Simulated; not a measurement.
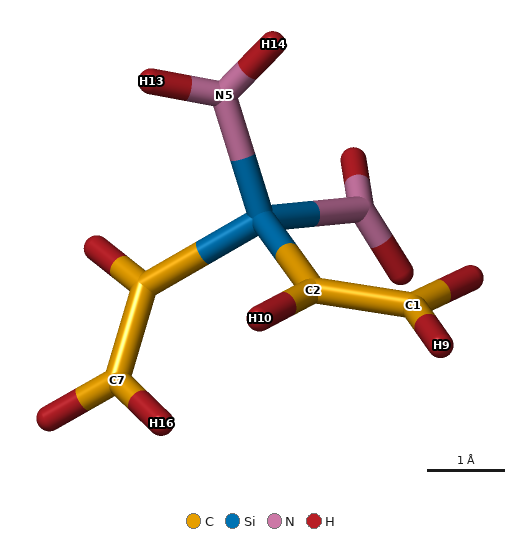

The input geometry (stick view, seen at a tilt; atoms are numbered from 1 in the order of the input). Bond lengths as drawn: C–C 1.33 Å, C–H 1.09 Å, C–Si 1.87 Å, H–N 1.01 Å and N–Si 1.72 Å.

## Molecular dynamics, with input and output: C4H10N2Si

System: C4H10N2Si, SMILES C=C[Si](N)(N)C=C.
Method: RKS r2SCAN/6-31G*.

The geometry comes from this level: PBE0-D4/def2-TZVP. Figures and captions count atoms from 1; the log counts them from 0 in places.

**What the program printed**
```
Functional definition: r2SCAN
  name "r2SCAN"
  cite "Furness, Kaplan, Ning, Perdew & Sun, J. Phys. Chem. Lett. 11, 8208 (2020) doi:10.1021/acs.jpclett.0c02405"
  cite "Furness, Kaplan, Ning, Perdew & Sun, J. Phys. Chem. Lett. 11, 9248 (2020) doi:10.1021/acs.jpclett.0c03077"
  parent r2scan
  parameter k0 = 0.174
  parameter k1 = 0.065
  parameter a1 = 4.9479
  exchange = r2scan_x(k0 = k0, k1 = k1, a1 = a1)
  correlation = r2scan_c
1666 factors; their error is unknown
mean field evaluation 1: about -15145.3906 eV, gradient 9.2e1 eV
mean field evaluation 2: about -15129.4827 eV, gradient 1.2e2 eV
mean field evaluation 4: about -15163.2716 eV, gradient 6.2e0 eV
mean field evaluation 8: about -15163.3716 eV, gradient 1.9e-1 eV
mean field evaluation 16: about -15163.2499 eV, gradient 1.1e-3 eV
mean field -15163.24987765 eV, -557.2391549836 hartree, gradient 2.2e-5 eV, S^2 0.000000; 0 other end points of the search recorded, 0 dependent functions left out
the calculation of the forces begins
reference -15163.24988719 eV, -557.2391553344 hartree; 31, 31 occupied and 98, 98 virtual orbitals, 1666 factors
md step     0: t =     0.00 fs  T =   282.4 K  F+E_penalty+E_count = -15163.24987765 eV  E_kin = 0.620448 eV  (32 SCF iters)
these checks for a lower state are left out or cut short: starts, cluster_reference, orbital_swaps, neighbouring_geometries, increment
1666 factors; their error is unknown
mean field -15163.23479572 eV, -557.2386007329 hartree, gradient 2.5e-5 eV, S^2 0.000000; 0 other end points of the search recorded, 0 dependent functions left out
the calculation of the forces begins
reference -15163.23480524 eV, -557.2386010828 hartree; 31, 31 occupied and 98, 98 virtual orbitals, 1666 factors
md step     1: t =     0.50 fs  T =   280.8 K  F+E_penalty+E_count = -15163.23479572 eV  E_kin = 0.616991 eV  (30 SCF iters)
[... from here on the SCF iterations and repeated set-up lines of each step are left out, up to the last step ...]
md step     2: t =     1.00 fs  T =   267.4 K  F+E_penalty+E_count = -15163.19207090 eV  E_kin = 0.587613 eV  (30 SCF iters)
md step     3: t =     1.50 fs  T =   239.7 K  F+E_penalty+E_count = -15163.13819325 eV  E_kin = 0.526632 eV  (30 SCF iters)
md step     4: t =     2.00 fs  T =   211.5 K  F+E_penalty+E_count = -15163.08970901 eV  E_kin = 0.464778 eV  (30 SCF iters)
md step     5: t =     2.50 fs  T =   197.9 K  F+E_penalty+E_count = -15163.05755287 eV  E_kin = 0.434884 eV  (31 SCF iters)
md step     6: t =     3.00 fs  T =   202.8 K  F+E_penalty+E_count = -15163.04767640 eV  E_kin = 0.445696 eV  (31 SCF iters)
md step     7: t =     3.50 fs  T =   208.9 K  F+E_penalty+E_count = -15163.05221451 eV  E_kin = 0.459010 eV  (32 SCF iters)
md step     8: t =     4.00 fs  T =   219.6 K  F+E_penalty+E_count = -15163.05961515 eV  E_kin = 0.482454 eV  (31 SCF iters)
md step     9: t =     4.50 fs  T =   210.8 K  F+E_penalty+E_count = -15163.05811620 eV  E_kin = 0.463284 eV  (31 SCF iters)
md step    10: t =     5.00 fs  T =   206.4 K  F+E_penalty+E_count = -15163.03691377 eV  E_kin = 0.453587 eV  (31 SCF iters)
md step    11: t =     5.50 fs  T =   187.5 K  F+E_penalty+E_count = -15162.99355074 eV  E_kin = 0.412089 eV  (32 SCF iters)
md step    12: t =     6.00 fs  T =   162.2 K  F+E_penalty+E_count = -15162.93748319 eV  E_kin = 0.356379 eV  (33 SCF iters)
md step    13: t =     6.50 fs  T =   145.6 K  F+E_penalty+E_count = -15162.88329907 eV  E_kin = 0.319881 eV  (33 SCF iters)
md step    14: t =     7.00 fs  T =   133.6 K  F+E_penalty+E_count = -15162.84411592 eV  E_kin = 0.293576 eV  (32 SCF iters)
md step    15: t =     7.50 fs  T =   117.2 K  F+E_penalty+E_count = -15162.82868594 eV  E_kin = 0.257564 eV  (32 SCF iters)
md step    16: t =     8.00 fs  T =   127.4 K  F+E_penalty+E_count = -15162.83759910 eV  E_kin = 0.279861 eV  (33 SCF iters)
md step    17: t =     8.50 fs  T =   139.2 K  F+E_penalty+E_count = -15162.86303591 eV  E_kin = 0.305846 eV  (32 SCF iters)
md step    18: t =     9.00 fs  T =   143.7 K  F+E_penalty+E_count = -15162.89064854 eV  E_kin = 0.315745 eV  (33 SCF iters)
md step    19: t =     9.50 fs  T =   157.3 K  F+E_penalty+E_count = -15162.90732273 eV  E_kin = 0.345577 eV  (33 SCF iters)
md step    20: t =    10.00 fs  T =   157.7 K  F+E_penalty+E_count = -15162.90808377 eV  E_kin = 0.346584 eV  (54 SCF iters)
md step    21: t =    10.50 fs  T =   154.4 K  F+E_penalty+E_count = -15162.89727315 eV  E_kin = 0.339199 eV  (33 SCF iters)
md step    22: t =    11.00 fs  T =   154.6 K  F+E_penalty+E_count = -15162.88318922 eV  E_kin = 0.339687 eV  (33 SCF iters)
md step    23: t =    11.50 fs  T =   145.0 K  F+E_penalty+E_count = -15162.87538906 eV  E_kin = 0.318692 eV  (32 SCF iters)
md step    24: t =    12.00 fs  T =   149.7 K  F+E_penalty+E_count = -15162.88123299 eV  E_kin = 0.328958 eV  (32 SCF iters)
md step    25: t =    12.50 fs  T =   154.1 K  F+E_penalty+E_count = -15162.90332424 eV  E_kin = 0.338539 eV  (33 SCF iters)
md step    26: t =    13.00 fs  T =   166.4 K  F+E_penalty+E_count = -15162.93961220 eV  E_kin = 0.365716 eV  (33 SCF iters)
md step    27: t =    13.50 fs  T =   186.9 K  F+E_penalty+E_count = -15162.97871943 eV  E_kin = 0.410703 eV  (33 SCF iters)
md step    28: t =    14.00 fs  T =   204.8 K  F+E_penalty+E_count = -15163.01239100 eV  E_kin = 0.450129 eV  (32 SCF iters)
md step    29: t =    14.50 fs  T =   211.2 K  F+E_penalty+E_count = -15163.03266828 eV  E_kin = 0.463994 eV  (32 SCF iters)
these checks for a lower state are left out or cut short: starts, cluster_reference, orbital_swaps, neighbouring_geometries, increment
1666 factors; their error is unknown
mean field evaluation 256: about -15163.1549 eV, gradient 4.5e-3 eV
mean field -15163.03658773 eV, -557.2313167236 hartree, gradient 7.9e-6 eV, S^2 0.000000; 0 other end points of the search recorded, 0 dependent functions left out
the calculation of the forces begins
reference -15163.03659726 eV, -557.2313170739 hartree; 31, 31 occupied and 98, 98 virtual orbitals, 1666 factors
1666 factors; their error is unknown
mean field evaluation 288: about -15163.0366 eV, gradient 3.8e-5 eV
mean field -15163.03658773 eV, -557.2313167236 hartree, gradient 8.1e-6 eV, S^2 0.000000; 1 other end points of the search recorded, 0 dependent functions left out
the calculation of the forces begins
reference -15163.03659726 eV, -557.2313170739 hartree; 31, 31 occupied and 98, 98 virtual orbitals, 1666 factors
md step    30: t =    15.00 fs  T =   223.2 K  F+E_penalty+E_count = -15163.03658773 eV  E_kin = 0.490381 eV  (52 SCF iters)
```

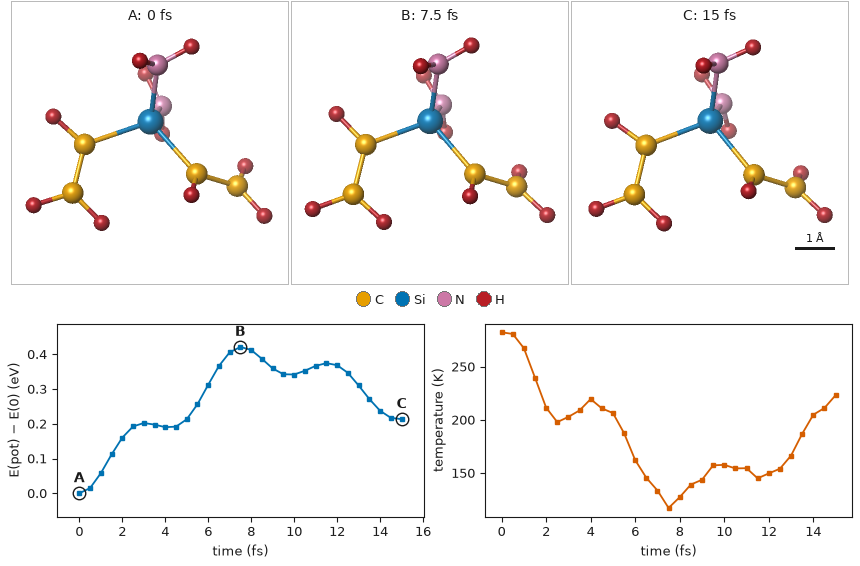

Frames of the molecular dynamics (ball-and-stick, seen at a tilt) above the curves, on which the letters mark them. The trajectory kept here has 31 frames over 15 fs. The temperature starts at 282 K, ranges from 117 to 282 K and averages 162 K over the second half. The potential energy ends 0.213 eV above its first value. After an unweighted best fit of the last frame on the first, the root-mean-square displacement is 0.13 Å, and H8 has moved furthest (0.24 Å).

```
Total energy: -15163.03659726 eV, -557.2313170739 hartree
Atom 0 at     1.034653    -1.633052     1.562397 Å, force    -0.599434    -0.191833     0.133876 eV/Å
Atom 1 at     0.911805    -0.408249     1.007939 Å, force     0.531714    -0.566458    -0.088277 eV/Å
Atom 2 at    -0.025072    -0.082395    -0.563222 Å, force    -0.063842    -0.728031     0.240451 eV/Å
Atom 3 at    -1.005115    -1.460999    -0.876328 Å, force     0.351891    -0.137422     0.659143 eV/Å
Atom 4 at     0.856477     0.053017    -2.040339 Å, force     0.049859     2.005129     0.193525 eV/Å
Atom 5 at    -0.878667     1.510169    -0.260870 Å, force    -1.040783     1.290898     0.130714 eV/Å
Atom 6 at    -0.957478     2.153733     0.926580 Å, force     0.915171    -1.024612    -0.244057 eV/Å
Atom 7 at     0.377216    -2.493516     1.272697 Å, force     0.670190     0.750344    -0.084971 eV/Å
Atom 8 at     1.705924    -1.867263     2.393907 Å, force    -0.024855     0.170976     0.017339 eV/Å
Atom 9 at     1.538594     0.432865     1.354299 Å, force    -0.000862    -0.454140     0.154291 eV/Å
Atom 10 at    -1.558946    -1.450802    -1.704600 Å, force    -0.466261    -0.084709    -0.631711 eV/Å
Atom 11 at    -1.468409    -1.929843    -0.113886 Å, force    -0.248166    -0.064217     0.095936 eV/Å
Atom 12 at     1.319570     0.979983    -2.091787 Å, force    -0.188365    -0.804333    -0.304482 eV/Å
Atom 13 at     1.500167    -0.669888    -2.280036 Å, force     0.522348    -0.619111    -0.172338 eV/Å
Atom 14 at    -1.531500     1.940077    -1.044614 Å, force     0.259604    -0.175767     0.086425 eV/Å
Atom 15 at    -0.369620     1.842809     1.796988 Å, force    -0.084492    -0.128715    -0.130655 eV/Å
Atom 16 at    -1.565836     3.010574     1.105207 Å, force    -0.583715     0.761999    -0.055208 eV/Å
Dipole moment:     0.019404     0.028602     0.062177 e Å
```

**Trajectory as extended XYZ (Å, eV, eV/Å), 6 of the 31 frames kept, from step=0 to step=30**
```
17
Properties=species:S:1:pos:R:3:forces:R:3 step=0 time_fs=0.0 energy=-15163.24988 temperature=282.4
C     1.1245   -1.6393    1.5377    0.0619  -0.4164   0.2087
C     0.9883   -0.4349    0.9879   -0.1281   0.4430  -0.2300
Si   -0.0238   -0.0930   -0.5425    0.0166   0.1711   0.2521
N    -1.0092   -1.4806   -0.7852    0.0951  -0.2557  -0.0337
N     0.8502    0.0956   -2.0108   -0.1175   0.0020  -0.2504
C    -0.9151    1.5287   -0.3011    0.1182  -0.2557  -0.4472
C    -1.0183    2.1617    0.8651   -0.0527   0.2387   0.4021
H     0.6198   -2.5087    1.1252   -0.0674  -0.1318  -0.0462
H     1.7481   -1.8144    2.4109    0.0960  -0.0706   0.1380
H     1.5372    0.3897    1.4435    0.0925   0.1310   0.0792
H    -1.4844   -1.5758   -1.6687   -0.1333   0.0006  -0.2152
H    -1.5731   -1.8378   -0.0309   -0.1430  -0.0869   0.1966
H     1.2053    1.0044   -2.2594    0.1027   0.2269  -0.0570
H     1.4747   -0.6335   -2.3175    0.1758  -0.1850  -0.0562
H    -1.4168    1.9745   -1.1612   -0.0903   0.0812  -0.1387
H    -0.5529    1.7740    1.7676    0.0597  -0.0396   0.1391
H    -1.5736    3.0891    0.9796   -0.0862   0.1471   0.0588
17
Properties=species:S:1:pos:R:3:forces:R:3 step=6 time_fs=3.0 energy=-15163.04768 temperature=202.8
C     1.1143   -1.6324    1.5449   -1.4420  -0.9146  -1.0834
C     0.9658   -0.4328    0.9895    0.2280   0.7065   0.2741
Si   -0.0241   -0.0870   -0.5479    0.1671  -0.0932   0.6258
N    -0.9980   -1.4690   -0.8017   -1.6907  -1.1512  -0.4651
N     0.8477    0.0775   -2.0121    0.6371  -0.7359  -0.7364
C    -0.9014    1.5287   -0.2970    0.2097  -0.4010   0.3453
C    -1.0120    2.1649    0.8811    0.9667  -1.1702  -0.0441
H     0.5102   -2.4850    1.1699    0.5825   0.2960   0.0880
H     1.7461   -1.8350    2.3630    0.7974  -0.2013   1.2028
H     1.5039    0.3888    1.4877    0.0879  -0.0517  -0.3170
H    -1.5285   -1.5664   -1.6995    0.7504   0.2122   1.1295
H    -1.5681   -1.8519   -0.0256    0.5223   0.3881  -0.6662
H     1.2131    0.9911   -2.1794    0.3145   0.7278  -0.2631
H     1.5271   -0.6252   -2.3484   -0.6628   0.4298   0.4509
H    -1.4244    1.8503   -1.1838   -0.4408   0.6999  -0.2694
H    -0.4835    1.7818    1.7768   -0.2990   0.2088  -0.4433
H    -1.5674    3.0550    1.0135   -0.7284   1.0500   0.1717
17
Properties=species:S:1:pos:R:3:forces:R:3 step=12 time_fs=6.0 energy=-15162.93748 temperature=162.2
C     1.0969   -1.6320    1.5474   -0.3118  -0.9998   0.7058
C     0.9416   -0.4265    0.9924    0.6983   0.5467   0.7806
Si   -0.0244   -0.0830   -0.5535    0.2168  -0.4695   0.7161
N    -0.9969   -1.4617   -0.8228    0.1325  -0.3887   0.6604
N     0.8486    0.0594   -2.0159    0.2712   2.0554  -0.4309
C    -0.8877    1.5231   -0.2897   -0.7739   0.3294  -0.2558
C    -1.0032    2.1629    0.8996   -0.1302   0.4257  -0.7457
H     0.4285   -2.4537    1.2216    0.7510   0.0973  -0.0352
H     1.7839   -1.8728    2.4035   -0.7020   0.3649  -0.6756
H     1.4918    0.3951    1.5010    0.0024  -0.2725  -0.5715
H    -1.5317   -1.5417   -1.6521   -0.4433   0.0157  -1.0781
H    -1.5229   -1.8500   -0.0629   -0.2271  -0.1759   0.4983
H     1.2282    1.0168   -2.1203   -0.2157  -0.6903  -0.1757
H     1.5357   -0.5871   -2.3434    0.3373  -0.6905  -0.0127
H    -1.4659    1.7889   -1.2124    0.1948   0.5492   0.8793
H    -0.4346    1.7976    1.7627   -0.1773   0.1197  -0.0965
H    -1.5977    3.0979    1.0603    0.3769  -0.8168  -0.1628
17
Properties=species:S:1:pos:R:3:forces:R:3 step=18 time_fs=9.0 energy=-15162.89065 temperature=143.7
C     1.0807   -1.6387    1.5554    0.0550   0.7138   0.5976
C     0.9245   -0.4165    0.9949    0.6652  -0.7803   0.7919
Si   -0.0254   -0.0806   -0.5584    0.2881  -0.8034   0.6415
N    -0.9946   -1.4571   -0.8425   -0.4069  -0.6011   0.3412
N     0.8494    0.0519   -2.0228    0.5856   1.4159  -0.4414
C    -0.8744    1.5136   -0.2848   -1.0379   1.0503   0.6267
C    -0.9913    2.1597    0.9175   -0.4180   0.5692  -1.5334
H     0.4030   -2.4232    1.2715    0.0613  -0.7326  -0.4377
H     1.7682   -1.8864    2.3987   -0.5178   0.3984  -0.4993
H     1.4928    0.3938    1.4593    0.2935   0.0887  -0.2270
H    -1.5672   -1.5138   -1.6650   -0.0845   0.0828  -0.5052
H    -1.4997   -1.8707   -0.0747   -0.1179  -0.0818   0.3016
H     1.2357    1.0022   -2.0764    0.0086  -0.3656  -0.3746
H     1.5553   -0.6027   -2.3390   -0.1305  -0.2149   0.2112
H    -1.4831    1.7917   -1.1693    0.0824   0.5366   0.5331
H    -0.4017    1.8198    1.7587    0.0569  -0.0730   0.2987
H    -1.6056    3.0988    1.0948    0.6170  -1.2030  -0.3249
17
Properties=species:S:1:pos:R:3:forces:R:3 step=24 time_fs=12.0 energy=-15162.88123 temperature=149.7
C     1.0609   -1.6421    1.5619   -0.8446   1.3350  -0.5751
C     0.9126   -0.4093    1.0007    0.5483  -1.4141   0.5044
Si   -0.0256   -0.0808   -0.5605    0.1570  -0.8981   0.4632
N    -0.9960   -1.4553   -0.8602   -1.8568  -1.2137  -0.0617
N     0.8519    0.0538   -2.0299    0.6640  -0.7734  -0.4534
C    -0.8733    1.5069   -0.2788   -0.5332   1.2631   1.9165
C    -0.9771    2.1606    0.9288    1.0192  -1.4498  -1.4634
H     0.3886   -2.4446    1.2902    0.0778  -0.3867  -0.4474
H     1.7219   -1.8791    2.3694    0.4952   0.0827   0.6660
H     1.5074    0.4099    1.4001    0.3553   0.0616   0.0774
H    -1.5952   -1.4825   -1.7181    0.8287   0.0745   1.0663
H    -1.4988   -1.9110   -0.0696    0.4619   0.5550  -0.8711
H     1.2547    0.9628   -2.0566    0.6780   0.9689  -0.5206
H     1.5593   -0.6513   -2.3239   -0.8556   0.6420   0.4798
H    -1.4966    1.8372   -1.0856   -0.5142   0.6284  -0.5807
H    -0.3774    1.8312    1.7848   -0.1473  -0.0196  -0.1191
H    -1.5696    3.0346    1.1055   -0.5336   0.5442  -0.0812
17
Properties=species:S:1:pos:R:3:forces:R:3 step=30 time_fs=15.0 energy=-15163.03659 temperature=223.2
C     1.0347   -1.6331    1.5624   -0.5994  -0.1918   0.1339
C     0.9118   -0.4082    1.0079    0.5317  -0.5665  -0.0883
Si   -0.0251   -0.0824   -0.5632   -0.0638  -0.7280   0.2405
N    -1.0051   -1.4610   -0.8763    0.3519  -0.1374   0.6591
N     0.8565    0.0530   -2.0403    0.0499   2.0051   0.1935
C    -0.8787    1.5102   -0.2609   -1.0408   1.2909   0.1307
C    -0.9575    2.1537    0.9266    0.9152  -1.0246  -0.2441
H     0.3772   -2.4935    1.2727    0.6702   0.7503  -0.0850
H     1.7059   -1.8673    2.3939   -0.0249   0.1710   0.0173
H     1.5386    0.4329    1.3543   -0.0009  -0.4541   0.1543
H    -1.5589   -1.4508   -1.7046   -0.4663  -0.0847  -0.6317
H    -1.4684   -1.9298   -0.1139   -0.2482  -0.0642   0.0959
H     1.3196    0.9800   -2.0918   -0.1884  -0.8043  -0.3045
H     1.5002   -0.6699   -2.2800    0.5223  -0.6191  -0.1723
H    -1.5315    1.9401   -1.0446    0.2596  -0.1758   0.0864
H    -0.3696    1.8428    1.7970   -0.0845  -0.1287  -0.1307
H    -1.5658    3.0106    1.1052   -0.5837   0.7620  -0.0552
```

The run was set up as follows.

**The input**
```yaml
crystal:
  periodic: [false, false, false]
  atoms:
    - {symbol: C, position_ang: [1.124542, -1.639266, 1.537715]}
    - {symbol: C, position_ang: [0.988324, -0.434902, 0.987930]}
    - {symbol: Si, position_ang: [-0.023771, -0.093039, -0.542512]}
    - {symbol: N, position_ang: [-1.009249, -1.480554, -0.785232]}
    - {symbol: N, position_ang: [0.850225, 0.095565, -2.010784]}
    - {symbol: C, position_ang: [-0.915116, 1.528650, -0.301114]}
    - {symbol: C, position_ang: [-1.018281, 2.161652, 0.865101]}
    - {symbol: H, position_ang: [0.619771, -2.508659, 1.125191]}
    - {symbol: H, position_ang: [1.748078, -1.814422, 2.410879]}
    - {symbol: H, position_ang: [1.537188, 0.389652, 1.443515]}
    - {symbol: H, position_ang: [-1.484372, -1.575829, -1.668708]}
    - {symbol: H, position_ang: [-1.573078, -1.837807, -0.030920]}
    - {symbol: H, position_ang: [1.205265, 1.004418, -2.259406]}
    - {symbol: H, position_ang: [1.474666, -0.633494, -2.317543]}
    - {symbol: H, position_ang: [-1.416780, 1.974532, -1.161177]}
    - {symbol: H, position_ang: [-0.552905, 1.773995, 1.767636]}
    - {symbol: H, position_ang: [-1.573607, 3.089108, 0.979630]}
basis:
  gaussian: {orbitals: "6-31G*"}
hamiltonian: {xc: {name: r2SCAN}}
md: {timestep: 0.5 fs, n_steps: 30, ensemble: nvt_langevin, temperature: 300, initial_velocities: maxwell_boltzmann, friction: 0.01, seed: 464}
```

Launched with:
```bash
dft run in.yaml --threads 4 --pin off --events-out ev --progress --plain --max-ram 11315MiB
```

**Results in brief**

```tsv
quantity	value
outcome	finished
mean temperature over the second half	162 K
trajectory	30 steps, 15 fs
ensemble	nvt_langevin
temperature in the input	300 K
time step	0.5 fs
potential energy (last step)	−15163.0366 eV
SCF solution under orbital rotations (last step)	stable
largest force (length of the vector) (last step)	2.015 eV/Å
dipole moment (last step)	0.34 D
hardware	4 threads of Arm Neoverse V2, 23 GiB of memory available, shared host
wall time	2 min (CPU time 7.5 min)
peak memory	0.23 GiB
```

**Remarks**

So short a trajectory is not equilibrated. The logged temperature at the start can lie below the typed one, since it is counted over all degrees of freedom. The temperature stays far from the 300 K of the thermostat over the second half: the run isn't equilibrated.
